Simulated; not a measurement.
# The substitutional impurity In_Al in AlN (P6_3mc) at charge −1

Aim: the structure, spin and electronic states of In_Al in AlN (P6_3mc) with charge −1. The model is a cell of 72 host atoms with 1 Al taken out and 1 In put in.

Method: plane-wave PAW DFT, r2SCAN; relaxation and single points of a defect supercell at fixed charge in a uniform background.

### Step 1. The structure

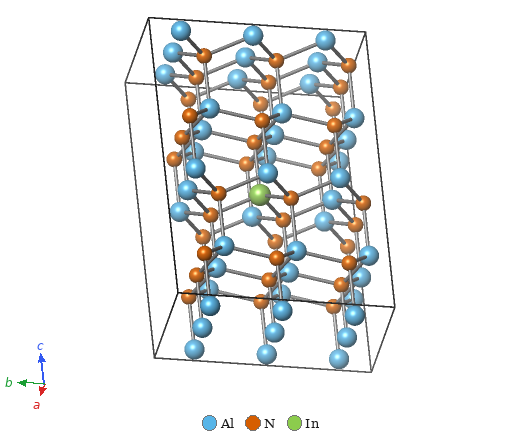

The starting structure, seen from a free direction (aluminium blue, nitrogen orange, indium green). Some periodic images of atoms are drawn too.

The cell holds 72 atoms: 35 Al, 36 N and 1 In. Cell: a = 9.320 Å, b = 9.320 Å, c = 9.956 Å, α = 90.0°, β = 90.0°, γ = 120.0°. It derives from AlN (space group P6_3mc). Nearest the centre at fractional (0.444, 0.556, 0.500): In34 at 0.00 Å, N11 at 1.89 Å, N43 at 1.89 Å, N35 at 1.89 Å, N40 at 1.90 Å, Al9 at 3.07 Å, Al13 at 3.07 Å, Al41 at 3.07 Å. The cell carries charge −1.

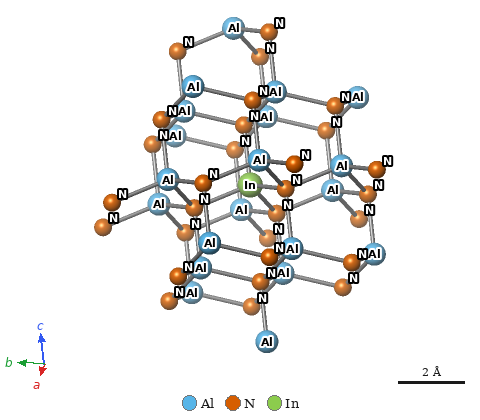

The atoms within 5 Å of the centre.

Structure file:

```xyz
72
Lattice="9.3196 0.0000 0.0000 -4.6598 8.0710 0.0000 0.0000 0.0000 9.9565" Properties=species:S:1:pos:R:3 pbc="T T T"
Al    1.5533    0.8968    2.4852
Al    0.0000    1.7936    4.9743
N     1.5533    0.8968    4.3848
N     0.0000    1.7936    1.8957
Al    1.5533    0.8968    7.4634
Al    0.0000    1.7936    9.9525
N     1.5533    0.8968    9.3631
N     0.0000    1.7936    6.8739
Al    0.0000    3.5871    2.4852
Al   -1.5533    4.4839    4.9743
N     0.0000    3.5871    4.3848
N    -1.5533    4.4839    1.8957
Al    0.0000    3.5871    7.4634
Al   -1.5533    4.4839    9.9525
N     0.0000    3.5871    9.3631
N    -1.5533    4.4839    6.8739
Al   -1.5533    6.2774    2.4852
Al   -3.1065    7.1742    4.9743
N    -1.5533    6.2774    4.3848
N    -3.1065    7.1742    1.8957
Al   -1.5533    6.2774    7.4634
Al   -3.1065    7.1742    9.9525
N    -1.5533    6.2774    9.3631
N    -3.1065    7.1742    6.8739
Al    4.6598    0.8968    2.4852
Al    3.1065    1.7936    4.9743
N     4.6598    0.8968    4.3848
N     3.1065    1.7936    1.8957
Al    4.6598    0.8968    7.4634
Al    3.1065    1.7936    9.9525
N     4.6598    0.8968    9.3631
N     3.1065    1.7936    6.8739
Al    3.1065    3.5871    2.4852
In    1.5533    4.4839    4.9743
N     3.1065    3.5871    4.3848
N     1.5533    4.4839    1.8957
Al    3.1065    3.5871    7.4634
Al    1.5533    4.4839    9.9525
N     3.1065    3.5871    9.3631
N     1.5533    4.4839    6.8739
Al    1.5533    6.2774    2.4852
Al    0.0000    7.1742    4.9743
N     1.5533    6.2774    4.3848
N     0.0000    7.1742    1.8957
Al    1.5533    6.2774    7.4634
Al    0.0000    7.1742    9.9525
N     1.5533    6.2774    9.3631
N     0.0000    7.1742    6.8739
Al    7.7663    0.8968    2.4852
Al    6.2130    1.7936    4.9743
N     7.7663    0.8968    4.3848
N     6.2130    1.7936    1.8957
Al    7.7663    0.8968    7.4634
Al    6.2130    1.7936    9.9525
N     7.7663    0.8968    9.3631
N     6.2130    1.7936    6.8739
Al    6.2130    3.5871    2.4852
Al    4.6598    4.4839    4.9743
N     6.2130    3.5871    4.3848
N     4.6598    4.4839    1.8957
Al    6.2130    3.5871    7.4634
Al    4.6598    4.4839    9.9525
N     6.2130    3.5871    9.3631
N     4.6598    4.4839    6.8739
Al    4.6598    6.2774    2.4852
Al    3.1065    7.1742    4.9743
N     4.6598    6.2774    4.3848
N     3.1065    7.1742    1.8957
Al    4.6598    6.2774    7.4634
Al    3.1065    7.1742    9.9525
N     4.6598    6.2774    9.3631
N     3.1065    7.1742    6.8739
```

Screening for the image-charge correction: ε∞ = (4.49, 4.49, 4.72), ε0 = (8.15, 8.15, 9.65), computed on the host (DFPT, PBEsol, on the r2SCAN cell), and a cell off the functional's own equilibrium shifts the ionic part.

The cell's shortest repeat is 9.3 Å.

The total moment is held at 1 μB.

### Step 2. Relaxing the atoms, r2SCAN

Random displacements of about 0.05 Å break the site symmetry at the start, so that the relaxation can reach a distorted minimum if there is one. Forces are taken at one point at (¼, ¼, ¼). The cell holds 1 electron more than the neutral one, with a uniform background that keeps it neutral on the whole. The electron count is odd, so at least one spin is unpaired; this run locks the moment at 1 μB.

The input, qm1_M1.relax/input.yaml:

```yaml
crystal:
  lattice:
    - [9.31956554, 9.0e-08, 0.0]
    - [-4.65978284, 8.07098046, 0.0]
    - [0.0, 0.0, 9.95647772]
  atoms:
    - { symbol: Al, position: [0.22222222, 0.11111111, 0.24960167] }
    - { symbol: Al, position: [0.11111111, 0.22222222, 0.49960167] }
    - { symbol: "N", position: [0.22222222, 0.11111111, 0.44039833] }
    - { symbol: "N", position: [0.11111111, 0.22222222, 0.19039833] }
    - { symbol: Al, position: [0.22222222, 0.11111111, 0.74960167] }
    - { symbol: Al, position: [0.11111111, 0.22222222, 0.99960167] }
    - { symbol: "N", position: [0.22222222, 0.11111111, 0.94039833] }
    - { symbol: "N", position: [0.11111111, 0.22222222, 0.69039833] }
    - { symbol: Al, position: [0.22222222, 0.44444444, 0.24960167] }
    - { symbol: Al, position: [0.11111111, 0.55555556, 0.49960167] }
    - { symbol: "N", position: [0.22222222, 0.44444444, 0.44039833] }
    - { symbol: "N", position: [0.11111111, 0.55555556, 0.19039833] }
    - { symbol: Al, position: [0.22222222, 0.44444444, 0.74960167] }
    - { symbol: Al, position: [0.11111111, 0.55555556, 0.99960167] }
    - { symbol: "N", position: [0.22222222, 0.44444444, 0.94039833] }
    - { symbol: "N", position: [0.11111111, 0.55555556, 0.69039833] }
    - { symbol: Al, position: [0.22222222, 0.77777778, 0.24960167] }
    - { symbol: Al, position: [0.11111111, 0.88888889, 0.49960167] }
    - { symbol: "N", position: [0.22222222, 0.77777778, 0.44039833] }
    - { symbol: "N", position: [0.11111111, 0.88888889, 0.19039833] }
    - { symbol: Al, position: [0.22222222, 0.77777778, 0.74960167] }
    - { symbol: Al, position: [0.11111111, 0.88888889, 0.99960167] }
    - { symbol: "N", position: [0.22222222, 0.77777778, 0.94039833] }
    - { symbol: "N", position: [0.11111111, 0.88888889, 0.69039833] }
    - { symbol: Al, position: [0.55555556, 0.11111111, 0.24960167] }
    - { symbol: Al, position: [0.44444444, 0.22222222, 0.49960167] }
    - { symbol: "N", position: [0.55555556, 0.11111111, 0.44039833] }
    - { symbol: "N", position: [0.44444444, 0.22222222, 0.19039833] }
    - { symbol: Al, position: [0.55555556, 0.11111111, 0.74960167] }
    - { symbol: Al, position: [0.44444444, 0.22222222, 0.99960167] }
    - { symbol: "N", position: [0.55555556, 0.11111111, 0.94039833] }
    - { symbol: "N", position: [0.44444444, 0.22222222, 0.69039833] }
    - { symbol: Al, position: [0.55555556, 0.44444444, 0.24960167] }
    - { symbol: In, position: [0.44444444, 0.55555556, 0.49960167] }
    - { symbol: "N", position: [0.55555556, 0.44444444, 0.44039833] }
    - { symbol: "N", position: [0.44444444, 0.55555556, 0.19039833] }
    - { symbol: Al, position: [0.55555556, 0.44444444, 0.74960167] }
    - { symbol: Al, position: [0.44444444, 0.55555556, 0.99960167] }
    - { symbol: "N", position: [0.55555556, 0.44444444, 0.94039833] }
    - { symbol: "N", position: [0.44444444, 0.55555556, 0.69039833] }
    - { symbol: Al, position: [0.55555556, 0.77777778, 0.24960167] }
    - { symbol: Al, position: [0.44444444, 0.88888889, 0.49960167] }
    - { symbol: "N", position: [0.55555556, 0.77777778, 0.44039833] }
    - { symbol: "N", position: [0.44444444, 0.88888889, 0.19039833] }
    - { symbol: Al, position: [0.55555556, 0.77777778, 0.74960167] }
    - { symbol: Al, position: [0.44444444, 0.88888889, 0.99960167] }
    - { symbol: "N", position: [0.55555556, 0.77777778, 0.94039833] }
    - { symbol: "N", position: [0.44444444, 0.88888889, 0.69039833] }
    - { symbol: Al, position: [0.88888889, 0.11111111, 0.24960167] }
    - { symbol: Al, position: [0.77777778, 0.22222222, 0.49960167] }
    - { symbol: "N", position: [0.88888889, 0.11111111, 0.44039833] }
    - { symbol: "N", position: [0.77777778, 0.22222222, 0.19039833] }
    - { symbol: Al, position: [0.88888889, 0.11111111, 0.74960167] }
    - { symbol: Al, position: [0.77777778, 0.22222222, 0.99960167] }
    - { symbol: "N", position: [0.88888889, 0.11111111, 0.94039833] }
    - { symbol: "N", position: [0.77777778, 0.22222222, 0.69039833] }
    - { symbol: Al, position: [0.88888889, 0.44444444, 0.24960167] }
    - { symbol: Al, position: [0.77777778, 0.55555556, 0.49960167] }
    - { symbol: "N", position: [0.88888889, 0.44444444, 0.44039833] }
    - { symbol: "N", position: [0.77777778, 0.55555556, 0.19039833] }
    - { symbol: Al, position: [0.88888889, 0.44444444, 0.74960167] }
    - { symbol: Al, position: [0.77777778, 0.55555556, 0.99960167] }
    - { symbol: "N", position: [0.88888889, 0.44444444, 0.94039833] }
    - { symbol: "N", position: [0.77777778, 0.55555556, 0.69039833] }
    - { symbol: Al, position: [0.88888889, 0.77777778, 0.24960167] }
    - { symbol: Al, position: [0.77777778, 0.88888889, 0.49960167] }
    - { symbol: "N", position: [0.88888889, 0.77777778, 0.44039833] }
    - { symbol: "N", position: [0.77777778, 0.88888889, 0.19039833] }
    - { symbol: Al, position: [0.88888889, 0.77777778, 0.74960167] }
    - { symbol: Al, position: [0.77777778, 0.88888889, 0.99960167] }
    - { symbol: "N", position: [0.88888889, 0.77777778, 0.94039833] }
    - { symbol: "N", position: [0.77777778, 0.88888889, 0.69039833] }
  host:
    repeats: [3, 3, 2]
    atoms:
      - { symbol: Al, position: [0.66666667, 0.33333333, 0.49920333] }
      - { symbol: Al, position: [0.33333333, 0.66666667, 0.99920333] }
      - { symbol: "N", position: [0.66666667, 0.33333333, 0.88079667] }
      - { symbol: "N", position: [0.33333333, 0.66666667, 0.38079667] }
total_charge: -1
basis:
  ecutwfc: 500
  xc_grid: 2
hamiltonian:
  xc: r2scan
  pseudopotentials: { kind: paw, paw: { folder: soft_1 } }
kpoints:
  mp_grid: { grid: [1, 1, 1], shift: [0.25, 0.25, 0.25] }
magnetization:
  spin_polarized: true
  initial_magnetization: 1
  spin_locking: { lock_magnetization: hard }
scf:
  occupations: { method: fixed }
  max_iter: 60
output:
  forces: true
  charged_corrections:
    epsilon: [4.49, 4.49, 4.72]
    static_epsilon: [8.15, 8.15, 9.65]
    defect_position: [0.444444, 0.555556, 0.499602]
relax:
  f_tol: 0.02
  max_steps: 80
  random_displacement: { amplitude: 0.05, seed: 5754 }
checkpoint:
  write: "../qm1_M1.relax.run"
  compress: false
  write_wavefunctions: true
  write_every: 100000
```

The run is started by

```console
> dft run input.yaml --threads 4 --pin off --max-ram 7536MiB --backend cpu --events-out ev --progress --plain --runs-dir out
```

Numbers of over 12 decimals in the logs are rounded to 6 here.

Log:

```text
[... repeated set-up lines and file paths are left out, and long positions are rounded to six places ...]
Warning: This run holds its total moment fixed (magnetization.spin_locking.lock_magnetization: hard) and mixes its density by anderson or broyden (scf.mixing.algorithm, typed or taken by auto). [...]
Engine: dft, aarch64-unknown-linux-gnu
Pseudopotentials: kind: paw
Pseudopotential: Al, paw, valence charge 3, recommended cutoff 500 eV (meta_gga), soft_1/Al.paw
Pseudopotential: N, paw, valence charge 5, recommended cutoff 500 eV (meta_gga), soft_1/N.paw
Pseudopotential: In, paw, valence charge 13, recommended cutoff 500 eV (meta_gga), soft_1/In.paw
Functional definition: r2SCAN
  parameter k0 = 0.174
  parameter k1 = 0.065
  parameter a1 = 4.9479
  exchange = r2scan_x(k0 = k0, k1 = k1, a1 = a1)
  correlation = r2scan_c
Crystal: 72 atoms, lattice volume = 748.907 Å³
Basis set: ecut = 500 eV, 18913 PW (Γ), exchange–correlation on 144×144×150 points (8 copies of the dense FFT grid, shifted against one another)
Bands: 222, of which v1, the nominal top of the filled ones, is band 150 counted from 1 (149 counted from 0)
Symmetry: 1 space group operations
k-points: 1
Non-local potential: Al, projectors of the file, l = 0: 2, l = 1: 2, l = 2: 1
Non-local potential: N, projectors of the file, l = 0: 2, l = 1: 2, l = 2: 1
Non-local potential: In, projectors of the file, l = 0: 2, l = 1: 2, l = 2: 2, l = 3: 1
PAW form: soft (Blöchl's): semilocal exchange-correlation on the pseudo side does not see the compensation charge
PAW frozen core: Al, regenerated for the run's functional (the file was generated under x = pbe(κ = 0.804, μ = 0.219515), c = pbe(β = 0.066725))
PAW frozen core: N, regenerated for the run's functional (the file was generated under x = pbe(κ = 0.804, μ = 0.219515), c = pbe(β = 0.066725))
PAW frozen core: In, regenerated for the run's functional (the file was generated under x = pbe(κ = 0.804, μ = 0.219515), c = pbe(β = 0.066725))
PAW one-centre angular grid: Al, 302 points (default); XC on 160 Gauss nodes
PAW one-centre angular grid: N, 302 points (default); XC on 160 Gauss nodes
PAW one-centre angular grid: In, 590 points (default); XC on 160 Gauss nodes
Initial density: superposition of atomic densities (chi_scale 0.1, normalization cell, long waves kept (reshape's long-wave potential 0.23 eV rms))
Starting moments: Σ|m| = 1 μB on 72 of 72 sites
Initial wavefunctions: pseudopotential atomic-orbital guess
Functional: x = r2scan, c = r2scan; τ floored in thin density (d = 2e-4 eV/Å³)
SCF iter   1: F=—  HF=-38512.049918 eV  |F-HF|=—  |Δ(HF+E_count)|=         —  Δρ=6.58e-2 (↑6.58e-2 ↓6.58e-2)  dr2=1.61e2  dr2_τ=4.82e0  dr2_m=1.23e-2  M=1.000 μB ∫|m|=1.002 μB  β_m=1.20  ethr=3.10e-3  ⟨swp⟩=4.0  Hψ=1518  notcnv=0  defer=134
preconditioner: auto → Resta (q_TF=auto, 2.341 Å⁻¹)  ε∞=3.3  [insulator: Δε(μ)=0.744 eV  Ē_g=15.513 eV  n_scr=162 (ndim 8)  ℏωp=23.5 eV  f_vac=0.000  ε∞_Penn≈3.3]
spin=Collinear: Resta preconditioning applied to the charge; magnetization (m = ρ↑ − ρ↓) channel mixes plain (no charge-response kernel on spin).
SCF iter   2: F=—  HF=-38480.636479 eV  |F-HF|=—  |Δ(HF+E_count)|=    3.14e1  Δρ=3.44e-2 (↑3.44e-2 ↓3.43e-2)  dr2=4.38e1  dr2_τ=3.57e-1  dr2_m=7.56e-4  M=1.000 μB ∫|m|=1.067 μB  β_m=1.20  ethr=3.10e-3  ⟨swp⟩=3.0  Hψ=784  notcnv=0  defer=137  κ⁻¹=1.0e0(r=1)
SCF iter   3: F=—  HF=-38476.439092 eV  |F-HF|=—  |Δ(HF+E_count)|=    4.20e0  Δρ=1.75e-2 (↑1.75e-2 ↓1.73e-2)  dr2=5.58e0  dr2_τ=5.89e-2  dr2_m=4.79e-3  M=1.000 μB ∫|m|=1.089 μB  β_m=1.20  ethr=3.10e-3  ⟨swp⟩=3.0  Hψ=647  notcnv=0  defer=133  κ⁻¹=6.2e-2(r=2)
SCF iter   4: F=—  HF=-38477.071371 eV  |F-HF|=—  |Δ(HF+E_count)|=   6.32e-1  Δρ=1.20e-2 (↑1.20e-2 ↓1.17e-2)  dr2=2.06e0  dr2_τ=3.09e-2  dr2_m=2.44e-3  M=1.000 μB ∫|m|=1.083 μB  β_m=1.20  ethr=1.87e-3  ⟨swp⟩=2.0  Hψ=466  notcnv=0  defer=139  κ⁻¹=6.2e-3(r=3)
[...]
Magnetization: 1.0000 μB (150.0000 up, 149.0000 down)
Absolute magnetization: 1.1560 μB (∫|ρ↑−ρ↓|, with the PAW one-centre terms)
Spin contamination: 0.0049 ħ² per cell (⟨S²⟩ above its minimum at these occupations)
Per-site moments (μB) at R_I (Å): [(5.869180783297041e-5, 0.774439), (0.000173603, 0.751028), (0.00117087, 0.777118), [... 69 left out ...]
Free energy (F): -38481.949052 eV
Harris-Foulkes:  -38481.949052 eV  (|F-HF|=1.16e-9)
Internal energy: -38481.949052 eV  (E = F + TS)
E sigma→0 (E₀):  -38481.949052 eV
Fermi energy:    11.515594 (↑ 11.515594, ↓ 7.180888) eV
--- Per-component energies (eV) ---
  E_band       = 431.616414
  E_kinetic    = 5905.017887
  E_local      = -8895.930557  (includes V_loc(G=0)·N_el)
  E_nonlocal   = 1895.898265
  E_hartree    = 3398.204148
  E_xc         = -3577.332065
  E_vxc        = -4326.905601  (∫ρ·V_xc dr)
  E_paw        = -25544.619133  (= ΣΔE_a)
  E_vpaw       = -1175.315716  (= ΣTr[D̂ρ^β])
  E_aug_tail   = 0.000256  (compensation charges beyond the density's cutoff)
  E_vtau       = 232.443620  (kinetic-family band-sum trace: ∫τ·v_τ [+ j·A + Jᵃ·Aᵃ] dr)
  E_ewald      = -11660.985286
  E_core_change = -2.202567  (= ΣΔE_core)
  E_smearing   = -0.000000  (= −TS)
  E_closure    = -0.000000  (closes the sum)
  E_deformation_potential = -17.464263  (in the stress; not in F)
  Σ components = -38481.949052   (vs F -38481.949052, Δ=0.00e0)
--- Forces (eV/Å), atoms counted from 1 ---
  atom   1  Al     0.00020279     0.00155846     0.00148552
  atom   2  Al     0.00162009     0.00266310    -0.00074865
  [... 6 atoms left out ...]
  atom   9  Al     0.00062494    -0.00146771     0.00416313
  [... 1 atom left out ...]
  atom  11  N     -0.00093812    -0.00124277    -0.00234664
  [... 1 atom left out ...]
  atom  13  Al     0.00084140     0.00015485    -0.00029607
  [... 20 atoms left out ...]
  atom  34  In    -0.00143466    -0.00257231    -0.00586442
  atom  35  N      0.00182044     0.00102862    -0.00218664
  [... 1 atom left out ...]
  atom  37  Al    -0.00133491     0.00135996    -0.00018589
  [... 2 atoms left out ...]
  atom  40  N      0.00062008    -0.00103915     0.00577470
  atom  41  Al     0.00081786    -0.00033335    -0.00177361
  [... 1 atom left out ...]
  atom  43  N      0.00238903    -0.00055189    -0.00257710
  [... 1 atom left out ...]
  atom  45  Al    -0.00032681     0.00028372     0.00212003
  [... 27 atoms left out ...]
  max |Σ_I F_I| component: 9.90e-3 eV/Å
--- Charged-cell corrections in eV (Makov–Payne, q = -1.000 e, ε = [8.150, 8.150, 9.650]) ---
  F (periodic)     = -38481.949052  (uncorrected; the corrections below are reported, never added to it)
  E_corr1          = +0.262777  (monopole, q²α_M/2ε̄L, of the cell on which ε is isotropic)
  F Makov-Payne    = -38481.686275  (F + E_corr1; no measured alignment; for a localised charge, not one spread in a band: unchecked)
  no potential alignment in this run, which stands beside a crystal: run the host's input off dft write-host-input, and read the two finished runs by dft place-levels (neither reads a slab, a wire or a sheet, whose cell leaves a vacuum)
--- Band table (eV) ---
  k-point 0 ↑: bands = ["-8.6032", "-8.2884", "-8.2696", "-8.1356", [... 214 left out ...] "18.1618", "18.2004", "18.2394", "18.5662"]
  k-point 0 ↓: bands = ["-8.5901", "-8.2813", "-8.2465", "-8.1194", [... 214 left out ...] "18.1824", "18.2305", "18.2861", "18.6138"]
--- Relaxed structure (15 steps of the walk, 14 accepted, 0 SCFs on fresh bases) ---
  F+E_penalty+E_count = -38481.94905221 eV   max|allowed force component| = 5.909e-3 eV/Å
  atoms:
    - { symbol: Al, position: [0.221765, 0.110258, 0.249266] }
    - { symbol: Al, position: [0.107320, 0.218591, 0.497907] }
    [... 6 atoms left out ...]
    - { symbol: Al, position: [0.217450, 0.440763, 0.240112] }
    [... 1 atom left out ...]
    - { symbol: N, position: [0.189236, 0.422922, 0.422777] }
    [... 1 atom left out ...]
    - { symbol: Al, position: [0.220522, 0.443581, 0.754890] }
    [... 20 atoms left out ...]
    - { symbol: In, position: [0.434448, 0.565466, 0.505025] }
    - { symbol: N, position: [0.560850, 0.438848, 0.435900] }
    [... 1 atom left out ...]
    - { symbol: Al, position: [0.558533, 0.441036, 0.757238] }
    [... 2 atoms left out ...]
    - { symbol: N, position: [0.447165, 0.552167, 0.726685] }
    - { symbol: Al, position: [0.558986, 0.782298, 0.240064] }
    [... 1 atom left out ...]
    - { symbol: N, position: [0.576952, 0.810682, 0.422647] }
    [... 1 atom left out ...]
    - { symbol: Al, position: [0.555979, 0.778984, 0.754768] }
    [... 27 atoms left out ...]
[key lines of the parts left out:]
SCF converged after 2 iterations
```

Run time: 6.4 min. Hardware: 4 threads of Arm Neoverse V2, shared host; peak memory 2.7 GiB; 25 min of CPU time.

[end of part 1 of 2]

[Logs are printed without paths, hosts, clocks, repeated set-up lines and the standing remarks that a program may print on its own settings, such as how far it seeks lower states.]

[Hosts, paths, dates, database ids (printed as entryN), source tags and the programs' standing remarks are cut or masked in the printed files.]

[A defect's name tells the site on which it was built; relaxed atoms can leave that site.]

[For some hosts the program warned that the k-mesh of the response run may be too coarse for force constants and the static dielectric constant; such warnings are not shown here.]
